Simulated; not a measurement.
Single-point calculation, with input and output: LaGeIr

The run: single-point calculation of LaGeIr (I4₁md, 6 atoms in the cell). Method and program: DFT, PBEsol, plane waves, PAW, no spin polarisation.

The structure derives from a Materials Project entry. Figures and captions count atoms from 1; the log counts them from 0 in places.

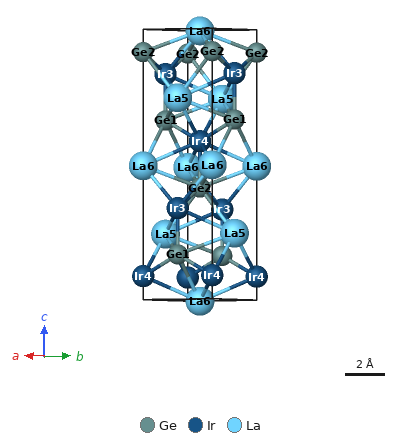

Fig. 1: The structure as given in the input (ball-and-stick view of the cell 2 times as large as that of the calculation, set on its symmetry axes, seen at an oblique angle; atoms are numbered from 1 in the order of the input). An atom can appear more than once, as a periodic image. Near neighbours in the periodic cell (some may lie outside the picture): Ge has 3 Ir at 2.43 to 2.44 Å and 6 La at 3.25 to 3.26 Å; Ir has 3 Ge at 2.43 to 2.44 Å and 6 La at 3.12 to 3.32 Å; La has 6 Ge at 3.25 to 3.26 Å and 6 Ir at 3.12 to 3.32 Å.

**Results in brief**

| quantity | value |
| --- | --- |
| outcome | converged |
| space group (tolerance 0.01 Å) | I4₁md (109) |
| electrons treated | 84 |
| free energy | −44432.4773 eV |
| Fermi energy | 14.295 eV |
| gap on the k-point mesh | none (metallic) |
| pressure | 0.06 GPa |
| largest force (length of the vector) | 0.044 eV/Å |
| hardware | 8 threads of Intel Xeon (Sapphire Rapids), 32 GiB of memory available, shared host |
| wall time | 5.4 s (CPU time 38 s) |
| peak memory | 0.81 GiB |

**Notes**

Settings chosen away from the usual ones: kpoints.mp_grid.grid set to [8, 8, 8] (from [10, 10, 10]). These settings are looser than, or depart from, a standard set-up, so the numbers are not reference values for this system. Spin–orbit coupling is left out, which matters for Ir.

**Input file**
```yaml
crystal:
  lattice:
    - [-2.158427298, 2.158427298, 7.1095272411]
    - [2.158427298, -2.158427298, 7.1095272411]
    - [2.158427298, 2.158427298, -7.1095272411]
  atoms:
    - { symbol: Ge, position: [0.6656780269, 0.1656780269, 0.5] }
    - { symbol: Ge, position: [0.9156780269, 0.9156780269, 0.0] }
    - { symbol: Ir, position: [0.8371405839, 0.3371405839, 0.5] }
    - { symbol: Ir, position: [0.0871405839, 0.0871405839, 0.0] }
    - { symbol: La, position: [0.2451813892, 0.7451813892, 0.5] }
    - { symbol: La, position: [0.4951813892, 0.4951813892, 0.0] }
basis:
  ecutwfc: 420
kpoints:
  mp_grid: { grid: [8, 8, 8] }
hamiltonian:
  xc: pbesol
scf:
  occupations: { method: gaussian, width: 0.05 }
output:
  forces: true
  eigenvalues: true
  stress: true
```

Launch command:
```bash
dft run input.yaml --threads 8 --pin off --max-ram 14336MiB --backend cpu --events-out ev --progress --plain --runs-dir out
```

**The program's output**
```
basis.fft_grid_basis auto: the FFT boxes are laid along the combinations [[1, 0, 1], [0, 1, 1], [0, 0, 1]] of the cell's own vectors, 4.317, 4.317 and 7.737 Å long. The dense box has 30×30×54 points. Along the cell's own vectors, as sized, it would have 54×54×54, 3.24 times as many. Of the 8 symmetry operations that the crystal satisfies within crystal.symmetry.tolerance (time reversal apart; of a slab, those that keep its plane) the dense box along the cell's own vectors carries 8, and the one as laid loses 6 of those. basis.fft_grid_basis: typed keeps the cell's own vectors: state it where this run's energies or levels are differenced outside the engine with another run's, or held beside a run that keeps those vectors.
Engine: dft, x86_64-unknown-linux-gnu
Pseudopotentials: kind: paw
Pseudopotential: Ge, paw, valence charge 14, recommended cutoff 420 eV (normal), Ge.paw
Pseudopotential: Ir, paw, valence charge 17, recommended cutoff 420 eV (normal), Ir.paw
Pseudopotential: La, paw, valence charge 11, recommended cutoff 420 eV (normal), La.paw
Functional definition: PBEsol
  exchange = pbesol_x
  correlation = pbesol_c
Crystal: 6 atoms, lattice volume = 132.488 Å³
Basis set: ecut = 420 eV, 2559 PW (Γ), FFT grids on a1+a3, a2+a3, a3, exchange–correlation on 60×60×108 points (8 copies of the dense FFT grid, shifted against one another)
Bands: 51, of which v1, the nominal top of the filled ones, is band 42 counted from 1 (41 counted from 0)
Symmetry: 8 space group operations
Space group: I41md (ITA 109), of the structure as read, at distance tolerance 5.1e-5 Å
k-points: 59 of 512 (time reversal used)
Non-local potential: Ge, projectors of the file, l = 0: 2, l = 1: 2, l = 2: 3, l = 3: 1
Non-local potential: Ir, projectors of the file, l = 0: 3, l = 1: 2, l = 2: 2, l = 3: 1
Non-local potential: La, projectors of the file, l = 0: 3, l = 1: 2, l = 2: 2, l = 3: 3
PAW form: soft (Blöchl's): semilocal exchange-correlation on the pseudo side does not see the compensation charge
PAW frozen core: Ge, regenerated for the run's functional, and the local potential with it (the file was generated under x = pbe(κ = 0.804, μ = 0.2195149727645171), c = pbe(β = 0.06672455060314922))
PAW frozen core: Ir, regenerated for the run's functional, and the local potential with it (the file was generated under x = pbe(κ = 0.804, μ = 0.2195149727645171), c = pbe(β = 0.06672455060314922))
PAW frozen core: La, regenerated for the run's functional, and the local potential with it (the file was generated under x = pbe(κ = 0.804, μ = 0.2195149727645171), c = pbe(β = 0.06672455060314922))
PAW one-centre angular grid: Ge, 590 points (default); XC on 64 Gauss nodes
PAW one-centre angular grid: Ir, 590 points (default); XC on 64 Gauss nodes
PAW one-centre angular grid: La, 590 points (default); XC on 64 Gauss nodes
Initial density: superposition of atomic densities (neutral atoms: chi_scale 0, normalization atom), corrected by the library's trained network
Initial wavefunctions: pseudopotential atomic-orbital guess
Functional: x = pbesol(κ = 0.804, μ = 0.12345679012345678), c = pbesol(β = 0.046)
SCF iter   1: F=—  HF=-44432.479629 eV  |F-HF|=—  |Δ(HF+E_count)|=         —  Δρ=4.69e-3  dr2=1.70e-2  ethr=1.77e-3  ⟨swp⟩=6.2  Hψ=10690  notcnv=0  defer=1
preconditioner: auto → Kerker (q_TF=auto, 2.529 Å⁻¹)  [metal: Δε(μ)=0.011 eV  Ē_g=13.845 eV  σ=0.050 eV  W_gap=0.12  n_scr=32 (ndim 8)  ℏωp=25.8 eV  f_vac=0.000  D(μ)=3.55/eV (n_scr^D=24)]
SCF iter   2: F=—  HF=-44432.478614 eV  |F-HF|=—  |Δ(HF+E_count)|=   1.01e-3  Δρ=2.66e-3  dr2=7.22e-3  ethr=2.02e-5  ⟨swp⟩=2.9  Hψ=6732  notcnv=0  defer=253
SCF iter   3: F=—  HF=-44432.477749 eV  |F-HF|=—  |Δ(HF+E_count)|=   8.65e-4  Δρ=7.84e-4  dr2=1.13e-3  ethr=8.59e-6  ⟨swp⟩=2.1  Hψ=4693  notcnv=0  defer=253
SCF iter   4: F=—  HF=-44432.477319 eV  |F-HF|=—  |Δ(HF+E_count)|=   4.31e-4  Δρ=3.34e-4  dr2=2.37e-4  ethr=1.34e-6  ⟨swp⟩=2.2  Hψ=4986  notcnv=0  defer=253
SCF iter   5: F=—  HF=-44432.477288 eV  |F-HF|=—  |Δ(HF+E_count)|=   3.04e-5  Δρ=1.25e-4  dr2=3.29e-5  ethr=2.82e-7  ⟨swp⟩=2.0  Hψ=4677  notcnv=0  defer=253
SCF iter   6: F=—  HF=-44432.477299 eV  |F-HF|=—  |Δ(HF+E_count)|=   1.06e-5  Δρ=4.24e-5  dr2=3.28e-6  ethr=3.91e-8  ⟨swp⟩=2.6  Hψ=4501  notcnv=0  defer=253
SCF iter   7: F=—  HF=-44432.477298 eV  |F-HF|=—  |Δ(HF+E_count)|=   4.11e-7  Δρ=1.20e-5  dr2=2.83e-7  ethr=3.91e-9  ⟨swp⟩=2.1  Hψ=4797  notcnv=0  defer=253
SCF iter   8: F=-44432.477298 eV  HF=-44432.477298 eV  |F-HF|=4.33e-9  |Δ(HF+E_count)|=   4.98e-8  Δρ=2.09e-6  dr2=1.02e-8  ethr=1.19e-10  ⟨swp⟩=13.4  Hψ=14387  notcnv=0
SCF 1 converged in 8 iterations: F = -44432.477298 eV  dr2 = 1.02e-8
  greatest PAW one-centre occupation: 1.000 electrons in one spin orbital (limit 2), on the Ir atom at site 3 (counted from 0), in its partial waves of l = 0
```

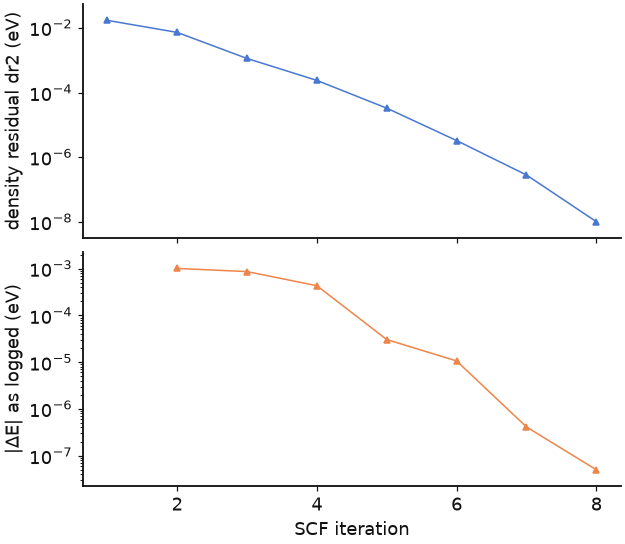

Fig. 2: Convergence of the self-consistent field: density residual dr2 and size of the energy change against the SCF iteration. The residual falls at every step.

```
SCF converged after 8 iterations
Free energy (F): -44432.477298 eV
Harris-Foulkes:  -44432.477298 eV  (|F-HF|=4.33e-9)
Internal energy: -44432.472707 eV  (E = F + TS)
E sigma→0 (E₀):  -44432.475003 eV
Entropy (-TS):   -0.004591 eV (-0.765 meV/atom)
Fermi energy:    14.294999 eV
--- Per-component energies (eV) ---
  E_band       = -654.059314
  E_kinetic    = 1858.891181
  E_local      = -9163.020792  (includes V_loc(G=0)·N_el)
  E_nonlocal   = 1192.157136
  E_hartree    = 3857.074710
  E_xc         = -961.298505
  E_vxc        = -1025.523759  (∫ρ·V_xc dr)
  E_paw        = -32796.495900  (= ΣΔE_a)
  E_vpaw       = -1230.712413  (= ΣTr[D̂ρ^β])
  E_aug_tail   = 0.000752  (compensation charges beyond the density's cutoff)
  E_ewald      = -8422.486751
  E_core_change = 2.705461  (= ΣΔE_core)
  E_smearing   = -0.004591  (= −TS)
  E_closure    = 0.000000  (closes the sum)
  Σ components = -44432.477298   (vs F -44432.477298, Δ=0.00e0)
--- Forces (eV/Å), atoms counted from 1 ---
  atom   1  Ge     0.00000000     0.00000000    -0.04041810
  atom   2  Ge    -0.00000000    -0.00000000    -0.04041810
  atom   3  Ir     0.00000000     0.00000000     0.04422402
  atom   4  Ir    -0.00000000    -0.00000000     0.04422402
  atom   5  La    -0.00000000    -0.00000000    -0.00380713
  atom   6  La     0.00000000     0.00000000    -0.00380713
  max |Σ_I F_I| component: 2.41e-6 eV/Å
--- Stress (GPa, compression-positive) ---
        0.188082       0.000000       0.000000
        0.000000       0.188082       0.000000
        0.000000      -0.000000      -0.198156
  P = ⅓ Tr σ = 0.0593 GPa (0.593 kbar)
--- Band table (eV; the first three rows and the last of 59) ---
  k-point 0: bands = ["-77.2197", "-77.2196", "-34.2064", "-34.2022", "-34.1982", "-34.1982", "-33.9586", "-33.9586", "-17.9611", "-17.9153", "-9.7311", "-9.7281", "-9.7018", "-9.7018", "-9.6932", "-9.6922", "-9.6712", "-9.6588", "-9.6540", "-9.6540", "-2.1141", "-1.6483", "-1.6483", "-1.5942", "-1.5942", "-1.5387", "4.1741", "5.7151", "9.3862", "9.8840", "10.6369", "10.6369", "11.2111", "11.4260", "11.7702", "11.7702", "11.8284", "12.2023", "12.6186", "13.9388", "13.9388", "14.9191", "15.0041", "15.0041", "15.3594", "15.5540", "16.5053", "16.5053", "16.7012", "16.8054", "16.8207"]
  k-point 1: bands = ["-77.2197", "-77.2196", "-34.2061", "-34.2023", "-34.1985", "-34.1984", "-33.9588", "-33.9587", "-17.9545", "-17.9134", "-9.7302", "-9.7274", "-9.7022", "-9.7016", "-9.6935", "-9.6924", "-9.6712", "-9.6594", "-9.6556", "-9.6555", "-2.0717", "-1.7059", "-1.6911", "-1.6679", "-1.6267", "-1.5332", "4.4682", "5.7288", "9.5196", "10.0076", "10.4072", "10.6799", "11.2389", "11.2848", "11.6596", "11.8027", "12.0808", "12.2684", "12.4591", "13.4664", "13.7960", "14.5778", "14.7019", "15.5331", "15.5624", "15.6994", "16.4563", "16.5330", "16.6824", "16.7718", "16.7750"]
  k-point 2: bands = ["-77.2197", "-77.2196", "-34.2055", "-34.2026", "-34.1991", "-34.1990", "-33.9592", "-33.9592", "-17.9388", "-17.9096", "-9.7277", "-9.7255", "-9.7029", "-9.7014", "-9.6935", "-9.6925", "-9.6707", "-9.6611", "-9.6596", "-9.6594", "-1.9800", "-1.8262", "-1.7845", "-1.7719", "-1.6986", "-1.5492", "5.0361", "5.7337", "9.5107", "10.1170", "10.3900", "10.9114", "11.0444", "11.2028", "11.8633", "11.9466", "12.0003", "12.2564", "12.7937", "13.1638", "13.2041", "13.9605", "14.5988", "15.2112", "15.7669", "15.9884", "16.4622", "16.4926", "16.6445", "16.7193", "16.7307"]
  k-point 58: bands = ["-77.2197", "-77.2197", "-34.2043", "-34.2043", "-34.1982", "-34.1982", "-33.9586", "-33.9586", "-17.9383", "-17.9383", "-9.7299", "-9.7299", "-9.7018", "-9.7018", "-9.6927", "-9.6927", "-9.6649", "-9.6649", "-9.6541", "-9.6541", "-1.8451", "-1.8451", "-1.6725", "-1.6725", "-1.5688", "-1.5688", "4.8931", "4.8931", "9.6680", "9.6680", "10.4605", "10.4605", "11.4468", "11.4468", "12.0051", "12.0051", "12.0621", "12.0621", "13.3791", "13.3791", "13.8620", "13.8620", "15.0132", "15.0132", "15.6112", "15.6112", "16.5939", "16.5939", "16.7211", "16.7211", "16.7706"]
```
